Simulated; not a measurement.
## Quasi-harmonic thermodynamics of CdO (Monteponite, Fm-3m)

Wanted: α(T), C_P(T) and B(T) of CdO (Monteponite) in the quasi-harmonic approximation.

Measurements to reproduce:
- heat capacity C_P per formula unit 43.7 J/mol/K near room temperature (given in “High-Throughput Prediction of Finite-Temperature Properties using the Quasi-Harmonic Approximation”, 2016, arXiv:1603.06924)

Program: an electronic-structure code. Level of theory: DFT LDA, scalar-relativistic, plane waves, PAW, in the first sound run; inputs show where later runs differ. Results are calculated unless marked as measured.

## (1) Starting point

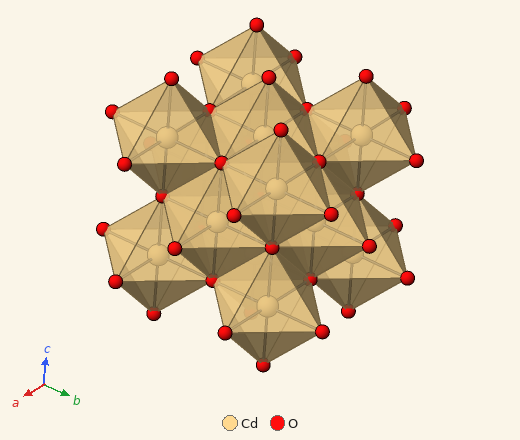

Start, viewed from a free direction; cadmium orange, oxygen red. This picture shows the conventional cell, with its axes. Some periodic images of atoms are drawn too.

As a file:

```cif
data_structure
_symmetry_space_group_name_H-M 'P 1'
_symmetry_Int_Tables_number 1
_cell_length_a 3.3227
_cell_length_b 3.3227
_cell_length_c 3.3227
_cell_angle_alpha 60.000
_cell_angle_beta 60.000
_cell_angle_gamma 60.000
_cell_volume 25.94
loop_
_atom_site_label
_atom_site_type_symbol
_atom_site_fract_x
_atom_site_fract_y
_atom_site_fract_z
_atom_site_occupancy
Cd1 Cd 0.00000 0.00000 0.00000 1
O2 O 0.50000 0.50000 0.50000 1
```

## (2) Probe on a coarse mesh

Before spending time, one coarse run tells the gap and the pressure of the starting cell.

input.yaml

```yaml
crystal:
  lattice:
    - [0.0, 2.3495, 2.3495]
    - [2.3495, 0.0, 2.3495]
    - [2.3495, 2.3495, 0.0]
  atoms:
    - { symbol: Cd, position: [0.0, 0.0, 0.0] }
    - { symbol: O, position: [0.5, 0.5, 0.5] }
kpoints:
  mp_grid: { grid: [6, 6, 6] }
hamiltonian:
  xc: lda
scf:
  occupations: { method: gaussian, width: 0.1 }
  lower_state_search: "off"
output:
  forces: true
  stress: true
  eigenvalues: true
```

Command:

```sh
dft run input.yaml --threads 8 --pin off --max-ram 16384MiB --backend cpu --events-out ev --progress --plain --runs-dir out
```

Numbers of over 12 decimals in the logs are rounded to 6 here.

The program printed:

```text
Engine: dft, aarch64-unknown-linux-gnu
Pseudopotentials: kind: paw
Pseudopotential: Cd, paw, valence charge 20, recommended cutoff 420 eV (normal), Cd.paw
Pseudopotential: O, paw, valence charge 6, recommended cutoff 420 eV (normal), O.paw
Functional definition: SPW92
  exchange = slater_x
  correlation = pw_c
Crystal: 2 atoms, lattice volume = 25.939 Å³
Basis set: ecut = 420 eV, 531 PW (Γ)
Bands: 17, of which v1, the nominal top of the filled ones, is band 13 counted from 1 (12 counted from 0)
Symmetry: 48 space group operations
Space group: Fm-3m (ITA 225), of the structure as read, at distance tolerance 3.0e-5 Å
k-points: 16 of 216
Non-local potential: Cd, projectors of the file, l = 0: 3, l = 1: 2, l = 2: 2, l = 3: 1
Non-local potential: O, projectors of the file, l = 0: 2, l = 1: 2, l = 2: 1
PAW form: soft (Blöchl's): semilocal exchange-correlation on the pseudo side does not see the compensation charge
PAW frozen core: Cd, regenerated for the run's functional, and the local potential with it (the file was generated under x = pbe(κ = 0.804, μ = 0.219515), c = pbe(β = 0.066725))
PAW frozen core: O, regenerated for the run's functional, and the local potential with it (the file was generated under x = pbe(κ = 0.804, μ = 0.219515), c = pbe(β = 0.066725))
PAW one-centre angular grid: Cd, 590 points (default); XC on 64 Gauss nodes
PAW one-centre angular grid: O, 110 points (default); XC on 64 Gauss nodes
Initial density: superposition of atomic densities (neutral atoms: chi_scale 0, normalization atom), corrected by the library's trained network
Initial wavefunctions: pseudopotential atomic-orbital guess
Functional: x = slater, c = lda
SCF iter   1: F=—  HF=-8672.742663 eV  |F-HF|=—  |Δ(HF+E_count)|=         —  Δρ=1.96e-2  dr2=8.69e-2  ethr=1.77e-3  ⟨swp⟩=4.5  Hψ=1155  notcnv=0
preconditioner: auto → none  [insulator: Δε(μ)=1.317 eV  Ē_g=15.116 eV  σ=0.100 eV  W_gap=0.89  n_scr=14 (ndim 8)  ℏωp=30.9 eV  f_vac=0.000  D(μ)=0.25/eV (n_scr^D=0)  ε∞_Penn≈5.2]
SCF iter   2: F=—  HF=-8672.721201 eV  |F-HF|=—  |Δ(HF+E_count)|=   2.15e-2  Δρ=6.29e-3  dr2=1.08e-2  ethr=3.34e-4  ⟨swp⟩=2.6  Hψ=525  notcnv=0
SCF iter   3: F=—  HF=-8672.718655 eV  |F-HF|=—  |Δ(HF+E_count)|=   2.55e-3  Δρ=1.53e-3  dr2=4.02e-4  ethr=4.16e-5  ⟨swp⟩=2.1  Hψ=315  notcnv=0
SCF iter   4: F=—  HF=-8672.718517 eV  |F-HF|=—  |Δ(HF+E_count)|=   1.38e-4  Δρ=4.01e-4  dr2=1.48e-5  ethr=1.55e-6  ⟨swp⟩=2.9  Hψ=536  notcnv=0
SCF iter   5: F=—  HF=-8672.718495 eV  |F-HF|=—  |Δ(HF+E_count)|=   2.27e-5  Δρ=1.90e-5  dr2=4.19e-8  ethr=5.69e-8  ⟨swp⟩=2.0  Hψ=308  notcnv=0
SCF iter   6: F=-8672.718495 eV  HF=-8672.718495 eV  |F-HF|=9.09e-11  |Δ(HF+E_count)|=   1.43e-8  Δρ=2.96e-6  dr2=1.04e-9  ethr=1.61e-10  ⟨swp⟩=2.0  Hψ=919  notcnv=0
SCF 1 converged in 6 iterations: F = -8672.718495 eV  dr2 = 1.04e-9
  greatest PAW one-centre occupation: 1.000 electrons in one spin orbital (limit 2), on the Cd atom at site 0 (counted from 0), in its partial waves of l = 0
SCF converged after 6 iterations
Free energy (F): -8672.718495 eV
Harris-Foulkes:  -8672.718495 eV  (|F-HF|=9.09e-11)
Internal energy: -8672.717247 eV  (E = F + TS)
E sigma→0 (E₀):  -8672.717871 eV
Entropy (-TS):   -0.001248 eV (-0.624 meV/atom)
Fermi energy:    12.376262 eV
--- Per-component energies (eV) ---
  E_band       = -360.152666
  E_kinetic    = 678.195704
  E_local      = -3038.792381  (includes V_loc(G=0)·N_el)
  E_nonlocal   = 92.966261
  E_hartree    = 1401.015051
  E_xc         = -247.412911
  E_vxc        = -313.832227  (∫ρ·V_xc dr)
  E_paw        = -4095.954811  (= ΣΔE_a)
  E_vpaw       = -580.724431  (= ΣTr[D̂ρ^β])
  E_aug_tail   = 0.002423  (compensation charges beyond the density's cutoff)
  E_ewald      = -3463.600073
  E_core_change = 0.863490  (= ΣΔE_core)
  E_smearing   = -0.001248  (= −TS)
  E_closure    = 0.000000  (closes the sum)
  Σ components = -8672.718495   (vs F -8672.718495, Δ=0.00e0)
--- Forces (eV/Å), atoms counted from 1 ---
  atom   1  Cd    -0.00000000     0.00000000     0.00000000
  atom   2  O      0.00000000     0.00000000     0.00000000
  max |Σ_I F_I| component: 1.43e-29 eV/Å
--- Stress (GPa, compression-positive) ---
       -6.091459       0.000000       0.000000
        0.000000      -6.091459       0.000000
        0.000000       0.000000      -6.091459
  P = ⅓ Tr σ = -6.0915 GPa (-60.915 kbar)
--- Band table (eV; the first three rows and the last of 16) ---
  k-point 0: bands = [... 9 lower, 5.9339, 10.8822, 10.8822, 10.8822, 11.7715, 26.6452, 29.1849, 29.1849]
  k-point 1: bands = [... 9 lower, 5.8465, 9.3392, 11.2559, 11.2559, 13.7241, 24.1370, 27.2153, 27.2153]
  k-point 2: bands = [... 9 lower, 6.0683, 8.5099, 11.9511, 11.9511, 15.7329, 20.7742, 24.8592, 24.8592]
  k-point 15: bands = [... 9 lower, 6.5713, 8.7038, 9.6317, 10.2738, 17.3979, 20.7500, 21.6571, 23.5971]
```

Wall time 0.31 s (8 threads of Arm Neoverse V2, shared host); peak memory 0.26 GiB.

This step gave:

```
pressure          : -6.091 GPa
volume per atom   : 12.97 Å³/atom
gap on the k-mesh : 0 eV
```

The start is under -6.1 GPa at this level and looks like a metal on this mesh.

## (3) Finding the static equilibrium

Phonons are second derivatives about a minimum, so cell and atoms are relaxed first, inside the symmetry of the start.

input.yaml: that of step 2 with these lines changed.

```diff
@@ -9,3 +9,3 @@
 kpoints:
-  mp_grid: { grid: [6, 6, 6] }
+  mp_grid: { grid: [16, 16, 16] }
 hamiltonian:
@@ -19 +19,6 @@
   eigenvalues: true
+relax:
+  adjacent_minimum: "off"
+  f_tol: 0.005
+  max_steps: 80
+  cell: { stress_tol: 0.05 }
```

The program printed:

```text
[...]
Crystal: 2 atoms, lattice volume = 25.939 Å³
Basis set: ecut = 420 eV, 531 PW (Γ)
Bands: 17, of which v1, the nominal top of the filled ones, is band 13 counted from 1 (12 counted from 0)
Symmetry: 48 space group operations
[...]
k-points: 145 of 4096
[...]
SCF iter   1: F=—  HF=-8672.740805 eV  |F-HF|=—  |Δ(HF+E_count)|=         —  Δρ=1.96e-2  dr2=8.69e-2  ethr=1.77e-3  ⟨swp⟩=4.6  Hψ=10625  notcnv=0
[...]
SCF iter   6: F=-8672.716865 eV  HF=-8672.716865 eV  |F-HF|=2.06e-9  |Δ(HF+E_count)|=   1.56e-7  Δρ=3.95e-6  dr2=3.15e-9  ethr=1.96e-10  ⟨swp⟩=5.1  Hψ=9756  notcnv=0
SCF 1 converged in 6 iterations: F = -8672.716865 eV  dr2 = 3.15e-9
[...]
relax step   1: F+E_penalty+E_count = -8672.71686526 eV  Δ(F+E_penalty+E_count) = +0.000e0 eV  max|allowed force component| = 1.328e-29 eV/Å  Δτ_max = 0.0000 Å  P = -6.127 GPa  Ω = 25.939 Å³  (6 SCF iters, dr2 threshold 1.00e-7 eV, accepted)
Crystal: 2 atoms, lattice volume = 24.642 Å³
[...]
iter 1 solved again at ethr=1.31e-5 eV; its pass at ethr=3.10e-3 eV (dr2=3.39e-3 eV) is discarded
[...]
SCF iter   6: F=-8672.741099 eV  HF=-8672.741099 eV  |F-HF|=3.46e-11  |Δ(HF+E_count)|=   2.20e-9  Δρ=5.49e-7  dr2=5.67e-11  ethr=2.97e-11  ⟨swp⟩=1.2  Hψ=7318  notcnv=0
SCF 2 converged in 6 iterations: F = -8672.741099 eV  dr2 = 5.67e-11
relax step   2: F+E_penalty+E_count = -8672.74109921 eV  Δ(F+E_penalty+E_count) = -2.423e-2 eV  max|allowed force component| = 6.360e-30 eV/Å  Δτ_max = 0.0000 Å  P = +1.864 GPa  Ω = 24.642 Å³  energy of the carried Pulay correction = +5.453e-3 eV  (6 SCF iters, dr2 threshold 2.00e-7 eV, accepted)
Crystal: 2 atoms, lattice volume = 24.933 Å³
[...]
SCF iter   6: F=-8672.741406 eV  HF=-8672.741406 eV  |F-HF|=1.82e-12  |Δ(HF+E_count)|=  8.37e-11  Δρ=1.33e-7  dr2=2.14e-12  ethr=1.00e-12  ⟨swp⟩=1.0  Hψ=6669  notcnv=0
SCF 3 converged in 6 iterations: F = -8672.741406 eV  dr2 = 2.14e-12
relax step   3: F+E_penalty+E_count = -8672.74140636 eV  Δ(F+E_penalty+E_count) = -3.072e-4 eV  max|allowed force component| = 3.629e-29 eV/Å  Δτ_max = 0.0000 Å  P = -0.131 GPa  Ω = 24.933 Å³  energy of the carried Pulay correction = +4.206e-3 eV  (6 SCF iters, dr2 threshold 2.00e-7 eV, accepted)
[...]
relax step   4: F+E_penalty+E_count = -8672.74149648 eV  Δ(F+E_penalty+E_count) = -9.012e-5 eV  max|allowed force component| = 8.020e-30 eV/Å  Δτ_max = 0.0000 Å  P = -0.002 GPa  Ω = 24.914 Å³  energy of the carried Pulay correction = +4.288e-3 eV  (6 SCF iters, dr2 threshold 4.27e-8 eV, accepted)
[...]
relax step   5: F+E_penalty+E_count = -8672.73787270 eV  Δ(F+E_penalty+E_count) = +3.624e-3 eV  max|allowed force component| = 7.626e-30 eV/Å  Δτ_max = 0.0000 Å  P = -0.214 GPa  Ω = 24.914 Å³  stress off target by 2.14e-1 GPa  SCF on the basis re-selected at this cell (its energy is not comparable with the rows above)  (6 SCF iters)
[...]
relax step   6: F+E_penalty+E_count = -8672.73803160 eV  Δ(F+E_penalty+E_count) = -1.589e-4 eV  max|allowed force component| = 7.954e-30 eV/Å  Δτ_max = 0.0000 Å  P = -0.001 GPa  Ω = 24.882 Å³  energy of the carried Pulay correction = +1.374e-4 eV  (6 SCF iters, dr2 threshold 1.14e-7 eV, accepted)
[...]
SCF iter   7: F=-8672.737922 eV  HF=-8672.737922 eV  |F-HF|=1.82e-12  |Δ(HF+E_count)|=  1.82e-12  Δρ=7.30e-10  dr2=8.76e-17  ethr=1.00e-12  ⟨swp⟩=2.0  Hψ=6653  notcnv=0
SCF 7 converged in 7 iterations: F = -8672.737922 eV  dr2 = 8.76e-17
relax step   7: F+E_penalty+E_count = -8672.73792209 eV  Δ(F+E_penalty+E_count) = +1.095e-4 eV  max|allowed force component| = 5.785e-30 eV/Å  Δτ_max = 0.0000 Å  P = -0.005 GPa  Ω = 24.882 Å³  stress off target by 5.43e-3 GPa  SCF on the basis re-selected at this cell (its energy is not comparable with the rows above)  (7 SCF iters)
[...]
SCF converged after 7 iterations
Free energy (F): -8672.737922 eV
[...]
Internal energy: -8672.737422 eV  (E = F + TS)
E sigma→0 (E₀):  -8672.737672 eV
Entropy (-TS):   -0.000500 eV (-0.250 meV/atom)
Fermi energy:    13.236757 eV
[...]
--- Stress (GPa, compression-positive) ---
       -0.005434      -0.000000      -0.000000
       -0.000000      -0.005434      -0.000000
       -0.000000      -0.000000      -0.005434
  P = ⅓ Tr σ = -0.0054 GPa (-0.054 kbar)
--- Band table (eV; the first three rows and the last of 145) ---
  k-point 0: bands = [... 9 lower, 6.7328, 11.5769, 11.5769, 11.5769, 12.7224, 27.5138, 30.3367, 30.3367]
  k-point 1: bands = [... 9 lower, 6.6958, 11.1270, 11.6444, 11.6444, 13.2308, 27.1516, 29.7401, 29.9623]
  k-point 2: bands = [... 9 lower, 6.6297, 10.4534, 11.8311, 11.8311, 14.0820, 26.0771, 29.0976, 29.0976]
  k-point 144: bands = [... 9 lower, 7.4514, 9.9100, 9.9100, 11.1389, 19.1964, 22.0547, 22.0547, 23.9806]
--- Relaxed structure (5 steps of the walk, 5 accepted, 2 SCFs on fresh bases) ---
  F+E_penalty+E_count = -8672.73792209 eV   max|allowed force component| = 5.785e-30 eV/Å   (the final SCF, on the basis selected at the relaxed cell)
  cell:  # Å, volume = 24.8818 Å³
    - [0, 2.317130, 2.317130]
    - [2.317130, 0, 2.317130]
    - [2.317130, 2.317130, 0]
  atoms:
    - { symbol: Cd, position: [0, 0, 0] }
    - { symbol: O, position: [0.5, 0.5, 0.5] }
```

Run time: 4 s. Hardware: 8 threads; peak memory 0.37 GiB; 24 s of CPU time.

Relaxation path:

```tsv
step	energy less that of the first step (eV)	largest force component (eV/Å)	pressure (GPa)	volume (Å³)
1	0.0000	0.0000	-6.13	25.94
2	-0.0242	0.0000	1.86	24.64
3	-0.0245	0.0000	-0.13	24.93
4	-0.0246	0.0000	0.00	24.91
5*	-0.0210	0.0000	-0.21	24.91
6	-0.0212	0.0000	0.00	24.88
7*	-0.0211	0.0000	-0.01	24.88
```

Relaxation steps marked * repeat the geometry before them on a plane-wave basis chosen anew for their cell, so energy and pressure can jump there.

The run keeps the 48 symmetry operations that it works with, so distortions that break them were not tested.

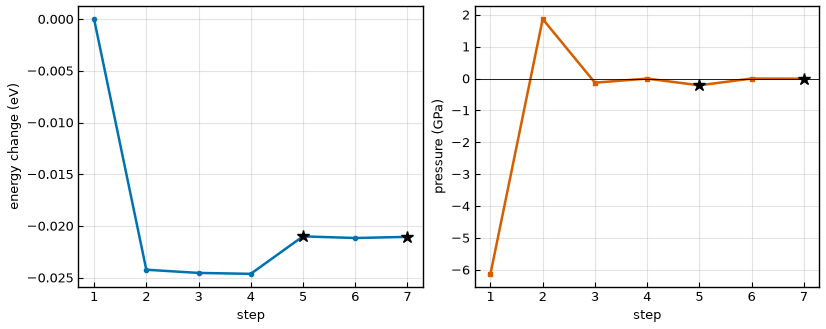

Energy and pressure along the relaxation. Stars mark steps on a basis chosen anew.

```tsv
conventional cell, symmetrised	before	after	change
a (Å)	4.699	4.634	-1.4 %
b (Å)	4.699	4.634	-1.4 %
c (Å)	4.699	4.634	-1.4 %
volume (Å³/atom)	12.97	12.44	-4.1 %
```

The relaxed structure:

```xyz
2
Lattice="0.0000 2.3171 2.3171 2.3171 0.0000 2.3171 2.3171 2.3171 0.0000" Properties=species:S:1:pos:R:3 pbc="T T T"
Cd    0.0000    0.0000    0.0000
O     2.3171    2.3171    2.3171
```

Numbers from this step:

```
pressure        : -0.005434 GPa
volume per atom : 12.44 Å³/atom
```

The relaxation ends with a pressure of -0.01 GPa.

## (4) Relaxing to small residual forces and stress

The relaxation is repeated with tighter thresholds on force and stress, since phonons are sensitive to what is left; a change of mesh or smearing in the input moves the cell too.

input.yaml, the sections that differ from step 3:

```yaml
crystal:
  lattice:
    - [0.0, 2.3171301763, 2.3171301763]
    - [2.3171301763, 0.0, 2.3171301763]
    - [2.3171301763, 2.3171301763, 0.0]
  atoms:
    - { symbol: Cd, position: [0.0, 0.0, 0.0] }
    - { symbol: O, position: [0.5, 0.5, 0.5] }
scf:
  occupations: { method: methfessel_paxton, width: 0.2 }
  lower_state_search: "off"
relax:
  adjacent_minimum: "off"
  f_tol: 0.001
  max_steps: 60
  cell: { stress_tol: 0.01 }
# kpoints, hamiltonian, output: as in step 3
```

The program printed:

```text
[...]
Crystal: 2 atoms, lattice volume = 24.882 Å³
Basis set: ecut = 420 eV, 531 PW (Γ)
Bands: 17, of which v1, the nominal top of the filled ones, is band 13 counted from 1 (12 counted from 0)
Symmetry: 48 space group operations
[...]
k-points: 145 of 4096
[...]
k-point 144: bands = [... 9 lower, 7.4566, 9.9142, 9.9142, 11.1437, 19.2030, 22.0607, 22.0607, 23.9873]
--- Relaxed structure (2 steps of the walk, 2 accepted, 1 SCFs on fresh bases) ---
[...]
cell:  # Å, volume = 24.8759 Å³
    - [0, 2.316948, 2.316948]
    - [2.316948, 0, 2.316948]
    - [2.316948, 2.316948, 0]
  atoms:
    - { symbol: Cd, position: [0, 0, 0] }
    - { symbol: O, position: [0.5, 0.5, 0.5] }
[key lines of the parts left out:]
SCF converged after 5 iterations
Free energy (F): -8672.736569 eV
Fermi energy:    13.200732 eV
P = ⅓ Tr σ = 0.0053 GPa (0.053 kbar)
```

The job ended after 1.7 s (8 threads; peak memory 0.36 GiB).

Little changed from the start: no atom moved by 0.005 Å and no cell edge by 0.1 %.

Numbers from this step:

```yaml
pressure: 0.005257 GPa
```

The residual pressure is 0.0053 GPa, small enough for phonons.

[end of part 1 of 4]

[Logs are printed without paths, hosts, clocks, repeated set-up lines and the standing remarks that a program may print on its own settings, such as how far it seeks lower states.]

[Hosts, paths, dates, database ids (printed as entryN), source tags and the programs' standing remarks are cut or masked in the printed files.]

[A step with changed settings may run another functional than the one named; its input shows which.]
